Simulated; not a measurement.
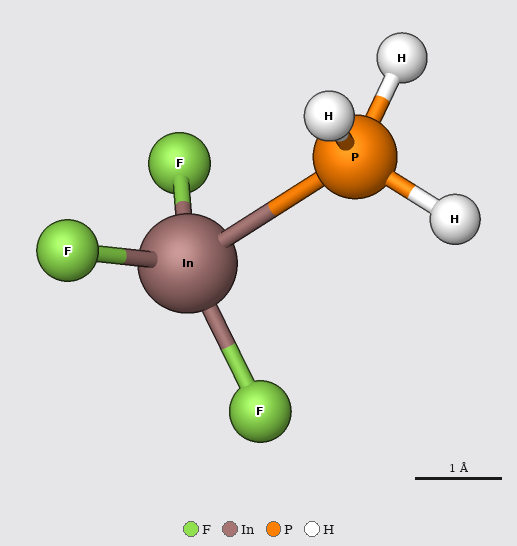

The structure as given in the input (ball-and-stick view, seen at a tilt). Sticks mark near contacts. Bond lengths as drawn: F–In 1.94 to 1.95 Å, H–P 1.41 Å and In–P 2.69 Å.

InPH$_{3}$F$_{3}$: molecular dynamics (part 1 of 2)

InPH$_{3}$F$_{3}$, computed with RKS BLYP-d4/def2-SVP.

The geometry comes from this level: PBE0-D4/def2-TZVP. Figures and captions count atoms from 1; the log counts them from 0 in places.

The input
```yaml
crystal:
  periodic: [false, false, false]
  atoms:
    - {symbol: F, position_ang: [-0.413560, -2.238990, 1.290365]}
    - {symbol: In, position_ang: [0.655322, -1.333378, -0.058669]}
    - {symbol: F, position_ang: [2.460187, -0.794506, 0.426712]}
    - {symbol: F, position_ang: [0.309266, -1.758231, -1.924834]}
    - {symbol: P, position_ang: [-0.518423, 1.079690, 0.035615]}
    - {symbol: H, position_ang: [-1.575277, 1.253579, 0.947476]}
    - {symbol: H, position_ang: [-1.118016, 1.556155, -1.144267]}
    - {symbol: H, position_ang: [0.292599, 2.178679, 0.371902]}
basis:
  gaussian: {orbitals: def2-SVP}
hamiltonian: {xc: {name: BLYP}, dispersion: d4}
md: {timestep: 0.5 fs, n_steps: 20, ensemble: nvt_nose_hoover, temperature: 700, initial_velocities: maxwell_boltzmann, seed: 995}
```

Hardware: 4 threads of Intel Xeon @ 2.50GHz, 180 GiB of memory available, shared host.

Launched with:
```bash
dft run in.yaml --threads 4 --pin off --events-out ev --progress --plain --max-ram 10444MiB
```

What the program printed
```
Functional definition: BLYP
  name "BLYP"
  cite "Becke, Phys. Rev. A 38, 3098 (1988) doi:10.1103/PhysRevA.38.3098"
  cite "Lee, Yang & Parr, Phys. Rev. B 37, 785 (1988) doi:10.1103/PhysRevB.37.785"
  parameter beta = 0.0042
  parameter a = 0.04918
  parameter b = 0.132
  parameter c = 0.2533
  parameter d = 0.349
  exchange = b88_x(beta = beta)
  correlation = lyp_c(a = a, b = b, c = c, d = d)
1141 factors; their error is unknown
mean field evaluation 1: about -22643.6028 eV, gradient 7.2e1 eV
mean field evaluation 2: about -22550.4629 eV, gradient 2.4e2 eV
mean field evaluation 4: about -22652.1194 eV, gradient 8.9e0 eV
mean field evaluation 8: about -22652.3558 eV, gradient 6.1e-2 eV
mean field evaluation 16: about -22652.3158 eV, gradient 6.9e-5 eV
mean field -22652.31576906 eV, -832.4572502217 hartree, gradient 6.9e-5 eV, S^2 0.000000; 0 other end points of the search recorded, 0 dependent functions left out
the calculation of the forces begins
reference -22652.31615838 eV, -832.4572645291 hartree; 33, 33 occupied and 68, 68 virtual orbitals, 1141 factors
md step     0: t =     0.00 fs  T =   700.0 K  F+E_penalty+E_count = -22652.64598743 eV  E_kin = 0.542892 eV  conserved = -22652.10309543 eV  (25 SCF iters)
these checks for a lower state are left out or cut short: starts, cluster_reference, orbital_swaps, neighbouring_geometries, increment
1141 factors; their error is unknown
mean field -22652.28773416 eV, -832.4562199583 hartree, gradient 1.2e-5 eV, S^2 0.000000; 0 other end points of the search recorded, 0 dependent functions left out
[... from here on the field's lines of each further geometry are left out, up to the last ...]
md step     1: t =     0.50 fs  T =   664.3 K  F+E_penalty+E_count = -22652.61808029 eV  E_kin = 0.515181 eV  conserved = -22652.10289897 eV  (30 SCF iters, 3 dispersion substeps)
md step     2: t =     1.00 fs  T =   600.5 K  F+E_penalty+E_count = -22652.56797622 eV  E_kin = 0.465710 eV  conserved = -22652.10226833 eV  (30 SCF iters, 3 dispersion substeps)
md step     3: t =     1.50 fs  T =   522.0 K  F+E_penalty+E_count = -22652.50615987 eV  E_kin = 0.404837 eV  conserved = -22652.10132878 eV  (28 SCF iters, 3 dispersion substeps)
md step     4: t =     2.00 fs  T =   447.8 K  F+E_penalty+E_count = -22652.44762721 eV  E_kin = 0.347274 eV  conserved = -22652.10036823 eV  (30 SCF iters, 3 dispersion substeps)
md step     5: t =     2.50 fs  T =   396.8 K  F+E_penalty+E_count = -22652.40741863 eV  E_kin = 0.307705 eV  conserved = -22652.09974124 eV  (29 SCF iters, 3 dispersion substeps)
md step     6: t =     3.00 fs  T =   381.2 K  F+E_penalty+E_count = -22652.39527237 eV  E_kin = 0.295630 eV  conserved = -22652.09968950 eV  (29 SCF iters, 3 dispersion substeps)
md step     7: t =     3.50 fs  T =   402.2 K  F+E_penalty+E_count = -22652.41202294 eV  E_kin = 0.311896 eV  conserved = -22652.10019986 eV  (30 SCF iters, 3 dispersion substeps)
md step     8: t =     4.00 fs  T =   449.8 K  F+E_penalty+E_count = -22652.44977036 eV  E_kin = 0.348857 eV  conserved = -22652.10102044 eV  (29 SCF iters, 3 dispersion substeps)
md step     9: t =     4.50 fs  T =   507.9 K  F+E_penalty+E_count = -22652.49559469 eV  E_kin = 0.393928 eV  conserved = -22652.10182022 eV  (29 SCF iters, 3 dispersion substeps)
md step    10: t =     5.00 fs  T =   560.1 K  F+E_penalty+E_count = -22652.53653769 eV  E_kin = 0.434388 eV  conserved = -22652.10235970 eV  (29 SCF iters, 3 dispersion substeps)
md step    11: t =     5.50 fs  T =   594.5 K  F+E_penalty+E_count = -22652.56335891 eV  E_kin = 0.461075 eV  conserved = -22652.10256005 eV  (29 SCF iters, 3 dispersion substeps)
md step    12: t =     6.00 fs  T =   605.8 K  F+E_penalty+E_count = -22652.57194556 eV  E_kin = 0.469822 eV  conserved = -22652.10247203 eV  (28 SCF iters, 3 dispersion substeps)
md step    13: t =     6.50 fs  T =   594.4 K  F+E_penalty+E_count = -22652.56274303 eV  E_kin = 0.460964 eV  conserved = -22652.10220282 eV  (28 SCF iters, 3 dispersion substeps)
md step    14: t =     7.00 fs  T =   564.6 K  F+E_penalty+E_count = -22652.53923884 eV  E_kin = 0.437883 eV  conserved = -22652.10185595 eV  (28 SCF iters, 3 dispersion substeps)
md step    15: t =     7.50 fs  T =   522.8 K  F+E_penalty+E_count = -22652.50640258 eV  E_kin = 0.405475 eV  conserved = -22652.10150392 eV  (29 SCF iters, 3 dispersion substeps)
md step    16: t =     8.00 fs  T =   475.8 K  F+E_penalty+E_count = -22652.46954600 eV  E_kin = 0.369016 eV  conserved = -22652.10118121 eV  (29 SCF iters, 3 dispersion substeps)
md step    17: t =     8.50 fs  T =   430.1 K  F+E_penalty+E_count = -22652.43371098 eV  E_kin = 0.333537 eV  conserved = -22652.10089827 eV  (29 SCF iters, 3 dispersion substeps)
md step    18: t =     9.00 fs  T =   391.4 K  F+E_penalty+E_count = -22652.40344408 eV  E_kin = 0.303589 eV  conserved = -22652.10065205 eV  (29 SCF iters, 3 dispersion substeps)
md step    19: t =     9.50 fs  T =   365.1 K  F+E_penalty+E_count = -22652.38275473 eV  E_kin = 0.283180 eV  conserved = -22652.10044479 eV  (29 SCF iters, 3 dispersion substeps)
the calculation of the forces begins
reference -22652.05013891 eV, -832.4474884938 hartree; 33, 33 occupied and 68, 68 virtual orbitals, 1141 factors
1141 factors; their error is unknown
mean field evaluation 192: about -22652.0498 eV, gradient 8.7e-3 eV
mean field -22652.04975224 eV, -832.4474742841 hartree, gradient 1.3e-5 eV, S^2 0.000000; 1 other end points of the search recorded, 0 dependent functions left out
the calculation of the forces begins
reference -22652.05013891 eV, -832.4474884938 hartree; 33, 33 occupied and 68, 68 virtual orbitals, 1141 factors
md step    20: t =    10.00 fs  T =   355.4 K  F+E_penalty+E_count = -22652.37501702 eV  E_kin = 0.275670 eV  conserved = -22652.10029395 eV  (30 SCF iters, 3 dispersion substeps)
```

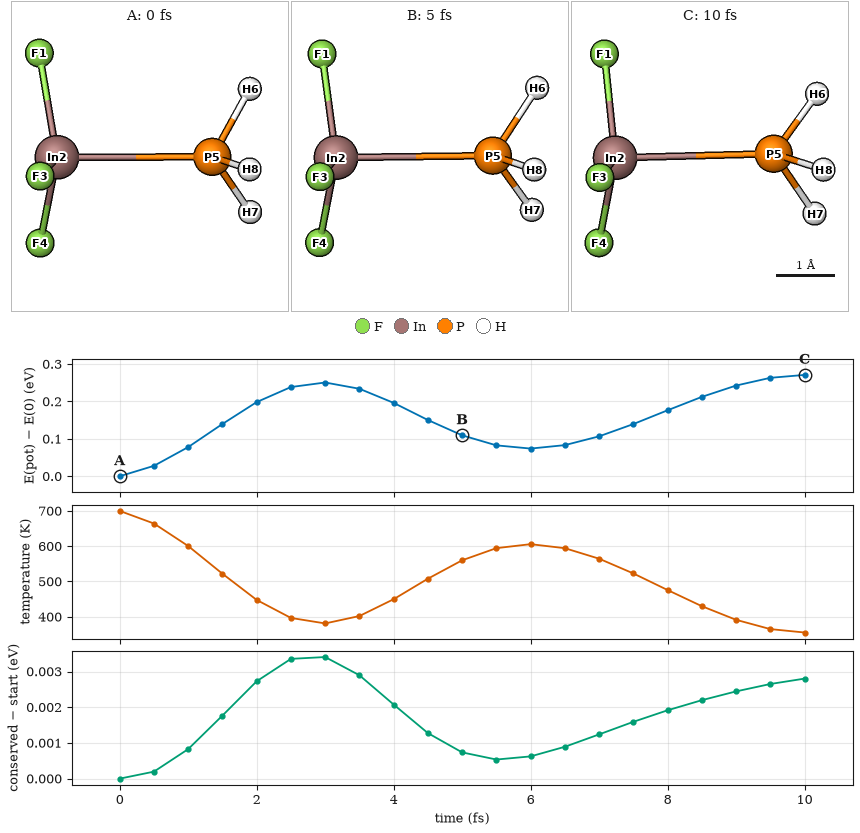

Frames of the molecular dynamics (ball-and-stick, seen at a tilt) above the curves, on which the letters mark them. The trajectory kept here has 21 frames over 10 fs. The temperature starts at 700 K, ranges from 355 to 700 K and averages 496 K over the second half. The potential energy ends 0.271 eV above its first value. The conserved quantity stays within 0.0034 eV. After an unweighted best fit of the last frame on the first, the root-mean-square displacement is 0.10 Å, and H8 has moved furthest (0.19 Å).

```
Total energy: -22652.37540369 eV, -832.4594417541 hartree
Atom 0 at    -0.471338    -2.158170     1.271220 Å, force    -0.634765    -0.490855     0.773732 eV/Å
Atom 1 at     0.676017    -1.351342    -0.062928 Å, force    -0.134705     0.021218    -0.139460 eV/Å
Atom 2 at     2.463991    -0.790958     0.404707 Å, force     1.095718     0.323399     0.288569 eV/Å
Atom 3 at     0.308838    -1.778216    -1.921778 Å, force    -0.170645    -0.190567    -0.885329 eV/Å
Atom 4 at    -0.553513     1.094010     0.079881 Å, force     0.803035     2.638511    -1.572573 eV/Å
Atom 5 at    -1.692612     1.349078     0.821978 Å, force    -0.734858     0.056594     0.829489 eV/Å
Atom 6 at    -1.185415     1.614462    -1.192096 Å, force     0.716764    -0.609728     0.986030 eV/Å
Atom 7 at     0.223616     2.417587     0.388169 Å, force    -0.940544    -1.748573    -0.280458 eV/Å
Dipole moment:    -0.496988     1.019932     0.073075 e Å
```

Trajectory as extended XYZ (Å, eV, eV/Å), 21 frames, from step=0 to step=20
```
8
Properties=species:S:1:pos:R:3:forces:R:3 step=0 time_fs=0.0 energy=-22652.64599 temperature=700.0
F    -0.4136   -2.2390    1.2904   -0.5076  -0.4261   0.6389
In    0.6553   -1.3334   -0.0587    0.0340  -0.0673  -0.0016
F     2.4602   -0.7945    0.4267    0.8514   0.2559   0.2290
F     0.3093   -1.7582   -1.9248   -0.1648  -0.1985  -0.8832
P    -0.5184    1.0797    0.0356    0.0844  -0.1782  -0.0069
H    -1.5753    1.2536    0.9475   -0.3179   0.0894   0.2590
H    -1.1180    1.5562   -1.1443   -0.1888   0.1747  -0.3314
H     0.2926    2.1787    0.3719    0.2092   0.3502   0.0963
8
Properties=species:S:1:pos:R:3:forces:R:3 step=1 time_fs=0.5 energy=-22652.61808 temperature=664.3
F    -0.4157   -2.2343    1.2885   -0.5331  -0.4498   0.6721
In    0.6564   -1.3343   -0.0589    0.0122  -0.0492  -0.0099
F     2.4591   -0.7947    0.4253    0.8979   0.2712   0.2406
F     0.3095   -1.7590   -1.9235   -0.1702  -0.2042  -0.9148
P    -0.5192    1.0810    0.0373   -0.3944  -0.7096   0.3350
H    -1.5957    1.2617    0.9478   -0.0563   0.0326   0.0756
H    -1.1141    1.5544   -1.1276   -0.3339   0.2741  -0.6640
H     0.2707    2.1656    0.3630    0.5778   0.8350   0.2655
8
Properties=species:S:1:pos:R:3:forces:R:3 step=2 time_fs=1.0 energy=-22652.56798 temperature=600.5
F    -0.4179   -2.2297    1.2866   -0.5571  -0.4716   0.7030
In    0.6574   -1.3352   -0.0591   -0.0083  -0.0332  -0.0184
F     2.4581   -0.7949    0.4239    0.9418   0.2856   0.2516
F     0.3097   -1.7597   -1.9222   -0.1752  -0.2093  -0.9435
P    -0.5200    1.0822    0.0390   -0.8686  -1.2460   0.6444
H    -1.6163    1.2699    0.9483    0.1947  -0.0226  -0.0935
H    -1.1110    1.5533   -1.1125   -0.4720   0.3666  -0.9773
H     0.2501    2.1545    0.3547    0.9447   1.3305   0.4337
8
Properties=species:S:1:pos:R:3:forces:R:3 step=3 time_fs=1.5 energy=-22652.50616 temperature=522.0
F    -0.4201   -2.2252    1.2849   -0.5795  -0.4913   0.7315
In    0.6585   -1.3361   -0.0593   -0.0270  -0.0192  -0.0271
F     2.4572   -0.7950    0.4225    0.9827   0.2990   0.2618
F     0.3098   -1.7605   -1.9211   -0.1798  -0.2138  -0.9691
P    -0.5209    1.0833    0.0408   -1.3026  -1.7272   0.9028
H    -1.6364    1.2780    0.9486    0.4238  -0.0739  -0.2403
H    -1.1090    1.5531   -1.0998   -0.5891   0.4421  -1.2441
H     0.2318    2.1466    0.3474    1.2716   1.7843   0.5845
8
Properties=species:S:1:pos:R:3:forces:R:3 step=4 time_fs=2.0 energy=-22652.44763 temperature=447.8
F    -0.4225   -2.2207    1.2833   -0.6004  -0.5088   0.7574
In    0.6595   -1.3370   -0.0595   -0.0437  -0.0074  -0.0361
F     2.4565   -0.7952    0.4211    1.0203   0.3113   0.2712
F     0.3100   -1.7613   -1.9201   -0.1840  -0.2175  -0.9914
P    -0.5219    1.0843    0.0427   -1.6600  -2.0825   1.0975
H    -1.6555    1.2860    0.9484    0.6233  -0.1198  -0.3604
H    -1.1084    1.5539   -1.0900   -0.6709   0.4905  -1.4378
H     0.2166    2.1429    0.3415    1.5154   2.1342   0.6995
8
Properties=species:S:1:pos:R:3:forces:R:3 step=5 time_fs=2.5 energy=-22652.40742 temperature=396.8
F    -0.4249   -2.2162    1.2817   -0.6196  -0.5239   0.7807
In    0.6606   -1.3379   -0.0597   -0.0582   0.0021  -0.0454
F     2.4559   -0.7952    0.4198    1.0544   0.3224   0.2797
F     0.3101   -1.7622   -1.9192   -0.1877  -0.2206  -1.0102
P    -0.5230    1.0851    0.0446   -1.9111  -2.2467   1.2216
H    -1.6731    1.2936    0.9472    0.7889  -0.1596  -0.4522
H    -1.1094    1.5560   -1.0837   -0.7057   0.5038  -1.5375
H     0.2050    2.1444    0.3373    1.6389   2.3224   0.7632
```

The run behind this (8 atoms in its input) took 68 s (wall time) on 4 threads of Intel Xeon at 2.5 GHz. The machine was shared with other jobs. The program was a development build.
